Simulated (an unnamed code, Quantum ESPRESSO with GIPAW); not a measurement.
**Solid-state NMR of CF4 by GIPAW**

Aim: the magnetic shielding of every site in CF4.

Calculated with Quantum ESPRESSO with GIPAW 8.0dev (patched build); DFT, PBEsol, plane-wave PAW (pslibrary 1.0.0 recipes), scalar-relativistic, GIPAW; a patched development version of the program.

### Step 1. Set-up

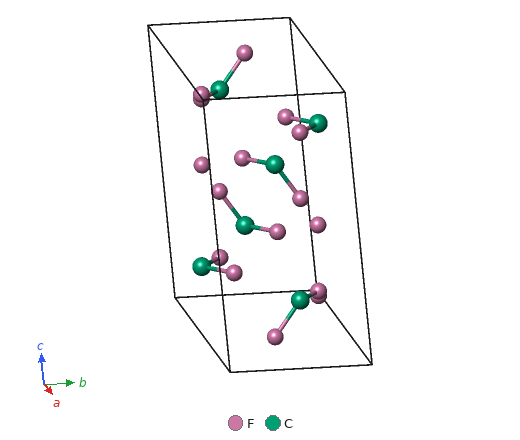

Start, viewed slightly off an axis; fluorine pink, carbon teal. This picture shows the conventional cell, with its axes. Bonds to atoms that aren't drawn are left out. Some periodic images of atoms are drawn too.

The cell is an entry of the Crystallography Open Database; it need not be the form that is stable at ambient conditions.

This structure had its atoms relaxed beforehand (DFT, PBEsol, plane-wave PAW (pslibrary 1.0.0 recipes), Quantum ESPRESSO with GIPAW), starting from the database entry, since shieldings follow bond lengths closely.

### Step 2. Ground state

GIPAW is a response on top of the ground state, so the wavefunctions come first. Their errors pass straight into the induced current, hence the tight threshold. No empty states are asked for: the response is solved without them. The mesh has a spacing of 0.43 Å⁻¹ at most. The PAW files were made with ld1.x from the pslibrary 1.0.0 recipes, with GIPAW reconstruction switched on (the recipe of F slightly mended, as the packaged one fails to give a sound file).

scf.in

```
&control
  calculation = 'scf'
  prefix = 'x'
  outdir = './tmp/'
  pseudo_dir = './'
/
&system
  ibrav = 0
  nat = 10
  ntyp = 2
  ecutwfc = 55
  ecutrho = 330
  nbnd = 32
/
&electrons
  conv_thr = 1.0d-10
  mixing_beta = 0.7
  electron_maxstep = 100
/
ATOMIC_SPECIES
  F 18.998 F.pbesol-n-kjpaw_psl.1.0.0-gipaw.UPF
  C 12.011 C.pbesol-n-kjpaw_psl.1.0.0-gipaw.UPF
CELL_PARAMETERS angstrom
  4.21750000 -2.16000000 0.00000000
  4.21750000 2.16000000 0.00000000
  -4.14229350 0.00000000 7.31089290
ATOMIC_POSITIONS crystal
  F 0.14669442 0.58789428 0.74195643
  F 0.41210572 0.85330558 0.75804357
  F 0.85330558 0.41210572 0.25804357
  F 0.58789428 0.14669442 0.24195643
  F 0.57014869 0.29588251 0.60177797
  F 0.70411749 0.42985131 0.89822203
  F 0.42985131 0.70411749 0.39822203
  F 0.29588251 0.57014869 0.10177797
  C 0.45841532 0.54158468 0.75000000
  C 0.54158468 0.45841532 0.25000000
K_POINTS automatic
  4 4 2 0 0 0
```

Started as:

```console
> mpirun -np 4 pw.x -nk 4 -in scf.in > scf.out
```

The program printed:

```text
using ibrav=0 with symmetry is DISCOURAGED, use correct ibrav instead

     bravais-lattice index     =            0
     lattice parameter (alat)  =       8.9544  a.u.
     unit-cell volume          =     898.8886 (a.u.)^3
     number of atoms/cell      =           10
     number of atomic types    =            2
     number of electrons       =        64.00
     number of Kohn-Sham states=           32
     kinetic-energy cutoff     =      55.0000  Ry
     charge density cutoff     =     330.0000  Ry
     scf convergence threshold =      1.0E-10
     mixing beta               =       0.7000
     number of iterations used =            8  plain     mixing
     Exchange-correlation= SLA-PW-PSX-PSC
                           (   1   4  10   8   0   0   0)
[...]
F                 7.00    18.99800     F ( 1.00)
     C                 4.00    12.01100     C ( 1.00)

      4 Sym. Ops., with inversion, found ( 2 have fractional translation)
[...]
number of k points=    14
[...]
Dense  grid:    91009 G-vectors     FFT dimensions: (  54,  54,  96)

     Smooth grid:    49505 G-vectors     FFT dimensions: (  45,  45,  80)

     Check: negative core charge=   -0.000006

     Initial potential from superposition of free atoms

     starting charge      63.9999, renormalised to      64.0000
     Starting wfcs are   40 randomized atomic wfcs

     Self-consistent Calculation

     iteration #  1     ecut=    55.00 Ry     beta= 0.70
     Davidson diagonalization with overlap
     ethr =  1.00E-02,  avg # of iterations =  2.0

     total energy              =    -506.04299211 Ry
     estimated scf accuracy    <       0.90901702 Ry

     iteration #  2     ecut=    55.00 Ry     beta= 0.70
     Davidson diagonalization with overlap
     ethr =  1.42E-03,  avg # of iterations =  4.1

     total energy              =    -506.33176463 Ry
     estimated scf accuracy    <       0.95152598 Ry

     iteration #  3     ecut=    55.00 Ry     beta= 0.70
     Davidson diagonalization with overlap
     ethr =  1.42E-03,  avg # of iterations =  2.9

     total energy              =    -506.47458030 Ry
     estimated scf accuracy    <       0.02450791 Ry

[...]
total energy              =    -506.49895892 Ry
[...]
iteration # 14     ecut=    55.00 Ry     beta= 0.70
     Davidson diagonalization with overlap
     ethr =  2.31E-12,  avg # of iterations =  2.0

     total energy              =    -506.49895892 Ry
     estimated scf accuracy    <          7.4E-10 Ry

     iteration # 15     ecut=    55.00 Ry     beta= 0.70
     Davidson diagonalization with overlap
     ethr =  1.15E-12,  avg # of iterations =  4.0

     End of self-consistent calculation
     [one-electron energies left out]

!    total energy              =    -506.49895892 Ry
     total all-electron energy =     -1745.481065 Ry
     estimated scf accuracy    <          2.8E-11 Ry

     The total energy is the sum of the following terms:
     one-electron contribution =    -296.70885827 Ry
     hartree contribution      =     178.26999731 Ry
     xc contribution           =     -84.30721229 Ry
     ewald contribution        =    -206.19789653 Ry
     one-center paw contrib.   =     -97.55498914 Ry

     convergence has been achieved in  15 iterations
[...]
JOB DONE.
```

Wall time 29 s (4 MPI ranks of Arm Neoverse V2, shared host); peak memory 0.57 GiB; 1.9 min of CPU time.

It converged in 15 cycles to an estimated accuracy of 3e-11 Ry, on 14 irreducible k-points.

### Step 3. GIPAW: job nmr

The job finds the current that a weak uniform field induces (applied as a long wave, q_gipaw) and the field that this current makes at each nucleus. On atoms with p or d valence electrons much of the paramagnetic part arises close to the nucleus, where the PAW partial waves rebuild the true states. pawproj makes the reconstruction use the PAW data sets' own projectors.

nmr.in

```
&inputgipaw
  job = 'nmr'
  prefix = 'x'
  tmp_dir = './tmp/'
  restart_mode = 'from_scratch'
  verbosity = 'low'
  q_gipaw = 0.01
  spline_ps = .true.
  conv_threshold = 1.0d-11
  use_nmr_macroscopic_shape = .false.
  pawproj(1) = .true.
  pawproj(2) = .true.
/
```

Started as:

```console
> mpirun -np 4 gipaw.x -in nmr.in > nmr.out
```

The program printed:

```text
[banner, memory and clock lines left out]
[a note of our patched build left out]

     Parallelizing q-star over 1 images

     IMPORTANT: XC functional enforced from input :
     Exchange-correlation= PBESOL
                           (   1   4  10   8   0   0   0)
     Any further DFT definition will be discarded
     Please, verify this is what you really want

     Check: negative core charge=   -0.000006
[...]
alpha_pv=     49.0564 eV

     spline_ps is .false., expect some extrapolation errors

     q-space interpolation up to    66.00 Rydberg

     GIPAW job: nmr
     NMR macroscopic correction: no
[...]
Computing the magnetic susceptibility     isolve=0    ethr=  0.1000E-10
     Starting from scratch
     k-point #    1 of    14      pool #  1    cpu time:       0.5
[...]
End of magnetic susceptibility calculation

     f-sum rule (1st term):
           -53.2420         -0.0000         -0.0037
            -0.0000        -53.2451          0.0000
            -0.0037         -0.0000        -53.2401

     f-sum rule (2nd term):
            -2.9917         -0.0000          0.0037
             0.0000         -2.9886         -0.0000
             0.0037         -0.0000         -2.9937

     f-sum rule (should be   -56.2135):
           -56.2337         -0.0000         -0.0000
            -0.0000        -56.2337          0.0000
            -0.0000         -0.0000        -56.2338

[... susceptibilities left out ...]
     Contributions to the NMR chemical shifts: -------------------------------

     Macroscopic shape contribution in ppm:                    0.00
             0.0000          0.0000          0.0000
             0.0000          0.0000          0.0000
             0.0000          0.0000          0.0000

     Core contribution in ppm:

     Atom  1  F   pos: (  0.005218  0.201119  1.144755)  core sigma:         305.83
     Atom  2  F   pos: (  0.463619  0.201119  1.169576)  core sigma:         305.83
     Atom  3  F   pos: (  0.900712 -0.201119  0.398132)  core sigma:         305.83
     Atom  4  F   pos: (  0.442312 -0.201119  0.373311)  core sigma:         305.83
     Atom  5  F   pos: (  0.244752 -0.125023  0.928475)  core sigma:         305.83
     Atom  6  F   pos: (  0.224085 -0.125023  1.385855)  core sigma:         305.83
     Atom  7  F   pos: (  0.661178  0.125023  0.614412)  core sigma:         305.83
     Atom  8  F   pos: (  0.681846  0.125023  0.157032)  core sigma:         305.83
     Atom  9  C   pos: (  0.234418  0.037912  1.157165)  core sigma:         199.99
     Atom 10  C   pos: (  0.671512 -0.037912  0.385722)  core sigma:         199.99

     Bare contribution in ppm:

     Atom  1  F   pos: (  0.005218  0.201119  1.144755)  bare sigma:          75.29
[...]
Atom  2  F   pos: (  0.463619  0.201119  1.169576)  bare sigma:          75.29
[...]
Atom  3  F   pos: (  0.900712 -0.201119  0.398132)  bare sigma:          75.29
[...]
Atom  4  F   pos: (  0.442312 -0.201119  0.373311)  bare sigma:          75.29
[...]
Atom  5  F   pos: (  0.244752 -0.125023  0.928475)  bare sigma:          74.79
[...]
Atom  6  F   pos: (  0.224085 -0.125023  1.385855)  bare sigma:          74.79
[...]
Atom  7  F   pos: (  0.661178  0.125023  0.614412)  bare sigma:          74.79
[...]
Atom  8  F   pos: (  0.681846  0.125023  0.157032)  bare sigma:          74.79
[...]
Atom  9  C   pos: (  0.234418  0.037912  1.157165)  bare sigma:         -65.53
[...]
Atom 10  C   pos: (  0.671512 -0.037912  0.385722)  bare sigma:         -65.53
[...]
Diamagnetic contribution in ppm:

     Atom  1  F   pos: (  0.005218  0.201119  1.144755)  dia sigma:          42.82
[...]
Atom  2  F   pos: (  0.463619  0.201119  1.169576)  dia sigma:          42.82
[...]
Atom  3  F   pos: (  0.900712 -0.201119  0.398132)  dia sigma:          42.82
[...]
Atom  4  F   pos: (  0.442312 -0.201119  0.373311)  dia sigma:          42.82
[...]
Atom  5  F   pos: (  0.244752 -0.125023  0.928475)  dia sigma:          42.83
[...]
Atom  6  F   pos: (  0.224085 -0.125023  1.385855)  dia sigma:          42.83
[...]
Atom  7  F   pos: (  0.661178  0.125023  0.614412)  dia sigma:          42.83
[...]
Atom  8  F   pos: (  0.681846  0.125023  0.157032)  dia sigma:          42.83
[...]
Atom  9  C   pos: (  0.234418  0.037912  1.157165)  dia sigma:           3.95
[...]
Atom 10  C   pos: (  0.671512 -0.037912  0.385722)  dia sigma:           3.95
[...]
Paramagnetic contribution in ppm:

     Atom  1  F   pos: (  0.005218  0.201119  1.144755)  para sigma:          95.44
[...]
Atom  2  F   pos: (  0.463619  0.201119  1.169576)  para sigma:          95.44
[...]
Atom  3  F   pos: (  0.900712 -0.201119  0.398132)  para sigma:          95.44
[...]
Atom  4  F   pos: (  0.442312 -0.201119  0.373311)  para sigma:          95.44
[...]
Atom  5  F   pos: (  0.244752 -0.125023  0.928475)  para sigma:          92.95
[...]
Atom  6  F   pos: (  0.224085 -0.125023  1.385855)  para sigma:          92.95
[...]
Atom  7  F   pos: (  0.661178  0.125023  0.614412)  para sigma:          92.95
[...]
Atom  8  F   pos: (  0.681846  0.125023  0.157032)  para sigma:          92.95
[...]
Atom  9  C   pos: (  0.234418  0.037912  1.157165)  para sigma:         -78.47
[...]
Atom 10  C   pos: (  0.671512 -0.037912  0.385722)  para sigma:         -78.47
[...]
Paramagnetic US occ-occ contribution in ppm:

     Atom  1  F   pos: (  0.005218  0.201119  1.144755)  para_oo sigma:          -2.03
[...]
Atom  2  F   pos: (  0.463619  0.201119  1.169576)  para_oo sigma:          -2.03
[...]
Atom  3  F   pos: (  0.900712 -0.201119  0.398132)  para_oo sigma:          -2.03
[...]
Atom  4  F   pos: (  0.442312 -0.201119  0.373311)  para_oo sigma:          -2.03
[...]
Atom  5  F   pos: (  0.244752 -0.125023  0.928475)  para_oo sigma:          -2.07
[...]
Atom  6  F   pos: (  0.224085 -0.125023  1.385855)  para_oo sigma:          -2.07
[...]
Atom  7  F   pos: (  0.661178  0.125023  0.614412)  para_oo sigma:          -2.07
[...]
Atom  8  F   pos: (  0.681846  0.125023  0.157032)  para_oo sigma:          -2.07
[...]
Atom  9  C   pos: (  0.234418  0.037912  1.157165)  para_oo sigma:          -0.39
[...]
Atom 10  C   pos: (  0.671512 -0.037912  0.385722)  para_oo sigma:          -0.39
[...]
Paramagnetic US L_R Q_R contribution in ppm:

     Atom  1  F   pos: (  0.005218  0.201119  1.144755)  para_lq sigma:        -315.86
[...]
Atom  2  F   pos: (  0.463619  0.201119  1.169576)  para_lq sigma:        -315.86
[...]
Atom  3  F   pos: (  0.900712 -0.201119  0.398132)  para_lq sigma:        -315.86
[...]
Atom  4  F   pos: (  0.442312 -0.201119  0.373311)  para_lq sigma:        -315.86
[...]
Atom  5  F   pos: (  0.244752 -0.125023  0.928475)  para_lq sigma:        -315.59
[...]
Atom  6  F   pos: (  0.224085 -0.125023  1.385855)  para_lq sigma:        -315.59
[...]
Atom  7  F   pos: (  0.661178  0.125023  0.614412)  para_lq sigma:        -315.59
[...]
Atom  8  F   pos: (  0.681846  0.125023  0.157032)  para_lq sigma:        -315.59
[...]
Atom  9  C   pos: (  0.234418  0.037912  1.157165)  para_lq sigma:         -29.18
[...]
Atom 10  C   pos: (  0.671512 -0.037912  0.385722)  para_lq sigma:         -29.18
[...]
Total NMR chemical shifts in ppm: ---------------------------------------
     (adopting the Simpson convention for anisotropy and asymmetry)-----------

     Atom  1  F   pos: (  0.005218  0.201119  1.144755)  Total sigma:         201.49
           256.3701        -76.4655          5.3724
           -77.9721        203.0234         -3.2447
             6.0387         -3.2041        145.0836

     F       1    anisotropy:    165.23    eta:    0.0314
[...]
Atom  2  F   pos: (  0.463619  0.201119  1.169576)  Total sigma:         201.49
[... its tensor is left out ...]
     Atom  3  F   pos: (  0.900712 -0.201119  0.398132)  Total sigma:         201.49
[... its tensor is left out ...]
     Atom  4  F   pos: (  0.442312 -0.201119  0.373311)  Total sigma:         201.49
[... its tensor is left out ...]
     Atom  5  F   pos: (  0.244752 -0.125023  0.928475)  Total sigma:         198.73
           145.8325         -4.3545         -5.0754
            -5.2897        197.2018         73.7799
            -6.0261         75.3036        253.1425

     F       5    anisotropy:    159.60    eta:    0.0151
[...]
Atom  6  F   pos: (  0.224085 -0.125023  1.385855)  Total sigma:         198.73
[... its tensor is left out ...]
     Atom  7  F   pos: (  0.661178  0.125023  0.614412)  Total sigma:         198.73
[... its tensor is left out ...]
     Atom  8  F   pos: (  0.681846  0.125023  0.157032)  Total sigma:         198.73
[... its tensor is left out ...]
     Atom  9  C   pos: (  0.234418  0.037912  1.157165)  Total sigma:          30.37
            30.4967         -0.0000         -0.5811
            -0.0000         29.9484          0.0000
            -0.4579          0.0000         30.6665

     C       9    anisotropy:      1.11    eta:    0.1449
[...]
Atom 10  C   pos: (  0.671512 -0.037912  0.385722)  Total sigma:          30.37
[... its tensor is left out ...]
```

It took 5 min on 4 MPI ranks; peak memory 0.4 GiB.

The f-sum rule is met to 0.020 of 56.2 (0.04 %). Converged shieldings require that this miss be small, but a small miss does not prove them.

From the symmetric part of each tensor, with principal values σ11 ≤ σ22 ≤ σ33: σ_iso is their mean, the span is σ33 − σ11 and the skew 3(σ_iso − σ22)/span. (gipaw.x prints an anisotropy in another convention.)

| site | atom no. | atoms in cell | σ_iso (ppm) | span (ppm) | skew |
| --- | --- | --- | --- | --- | --- |
| F(1) | 1 | 4 | 201.5 | 167.0 | 0.96 |
| F(2) | 5 | 4 | 198.7 | 160.4 | 0.98 |
| C | 9 | 2 | 30.4 | 1.2 | 0.82 |

The macroscopic shape term is switched off. For a spherical sample the valence susceptibility of this run would add about 6 ppm to every site, a rough estimate, since the susceptibility converges slowly and lacks part of the PAW terms. Differences within the crystal don't depend on it, but shieldings of different compounds can't be compared to better than a few ppm without it.

In this run the largest span is that of F(1) (site symmetry 1), with principal values 144.7, 148.1 and 311.6 ppm. On F(1) the most shielded direction lies along its short bond to C: a field along the bond can't mix the bonding orbital with those across it, so the paramagnetic term is smallest there. On F(2) the most shielded direction lies along its short bond to C: a field along the bond can't mix the bonding orbital with those across it, so the paramagnetic term is smallest there.

### Step 4. Sites, surroundings and shifts

A shielding is counted from the bare nucleus and a shift from a reference compound, with the opposite sign. Here the reference is a mean over several measured solids, with the slope held at one.

To turn shieldings into shifts, lines fitted to measured solids are used. 13C: δ = (162.2 − σ), zero at TMS, fitted to 6 measured values, from C, KHCO3, Li2CO3, MgCO3, Na2CO3 and SiC, with a scatter of 0.77 ppm r.m.s., on σ without the shape term. Kinds of site that fitted badly were split off after the misses were seen, so the scatter is that of the points kept.

Covalently bonded atoms count as neighbours within 1.18 times the sum of their radii. Otherwise a cation's neighbours lie within 1.2 times its shortest bond (1.3 for large cations, each anion's radius taken off where they differ), and an anion's are the cations that count it.

| site | atom no. | atoms in cell | surroundings | bonds (Å) | δ_iso (ppm) |
| --- | --- | --- | --- | --- | --- |
| F(1) | 1 | 4 | bound to C | 1.335 | - |
| F(2) | 5 | 4 | bound to C | 1.331 | - |
| C | 9 | 2 | CF4 | 1.333 | 131.9 |

The 2 F sites spread over 2.8 ppm in shielding, from F(2) (least shielded) to F(1).

Simulated spectrum, 13C MAS at 60 kHz, 16.4 T (175.6 MHz), lines broadened by 0.8 ppm; rigid lattice, with dipolar and J couplings left out: a single narrow line at 131.9 ppm.

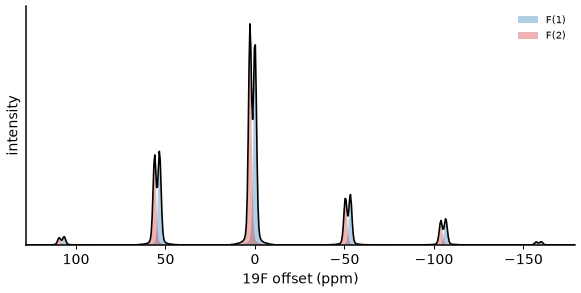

Simulated spectrum: 19F MAS at 25 kHz, 11.7 T (468.9 MHz), lines broadened by 2 ppm; the axis counts ppm from the isotropic position of F(1), as −Δσ; rigid lattice, with dipolar and J couplings left out. Lines over 1.5 % of the strongest (ppm: area): 109.4: 0.03, 106.6: 0.04, 56.1: 0.41, 53.3: 0.44, 2.8: 1.00, 0.0: 0.96, -50.5: 0.22, -53.3: 0.23, -103.9: 0.11, -106.6: 0.12, -159.9: 0.02. Spinning sidebands lie 53.3 ppm apart.

At this broadening the 2 isotropic lines are resolved; in a real sample the residual dipolar coupling among these abundant spins may hide that.

### Step 5. Other settings and structures

Each row names what was changed: the structure as given shows what the relaxation did; another mesh tests the sampling of the zone; the other centring of the mesh tests the sampling.

Changes of σ_iso (ppm) against the run above (PBEsol, cutoffs 55 and 330 Ry, mesh 4×4×2, 22 min). Times are CPU times of pw.x and gipaw.x together, on 4 MPI ranks of Arm Neoverse V2, shared host; on a shared host they are rough.

| run | CPU time | f-sum miss | F(1) | F(2) | C |
| --- | --- | --- | --- | --- | --- |
| structure as given | 22 min | 0.020 | +7.2 | +1.9 | +2.6 |
| mesh 5×5×3 | 36 min | 0.020 | +0.0 | +0.0 | +0.0 |
| mesh shifted | 16 min | 0.020 | +0.0 | +0.0 | -0.0 |

The largest move is +7.2 ppm, on F(1), from structure as given.

### Step 6. Outcome

```json
{
 "13C shift": "131.9 ppm",
 "19F shielding without shape term": "198.7, 201.5 ppm"
}
```

13C has one site (CF4), with isotropic shift 131.9 ppm. Going to mesh 5×5×3 changes no isotropic shielding by more than 0.0094 ppm, so the main run is converged in that respect. A higher cutoff was not carried through on these files. Groups such as CF4 often reorient fast at room temperature, which averages anisotropies and couplings that this rigid-lattice calculation keeps whole. This build of gipaw.x prints that it is not audited and that its numbers are no references by themselves. It also reports spline_ps as false although the input sets it; why was not traced. The field gradients use PAW files made for PBE.

[Banner, clock, file and message-heading lines were taken out of the pw.x and gipaw.x logs.]

[Logs are printed without paths, hosts, clocks, repeated set-up lines and the standing remarks that a program may print on its own settings, such as how far it seeks lower states.]

[Hosts, paths, dates, database ids (printed as entryN), source tags and the programs' standing remarks are cut or masked in the printed files.]

[Where no reference line passes its bar on scatter, no shift is given, so a measured shift of this compound may stand uncompared.]
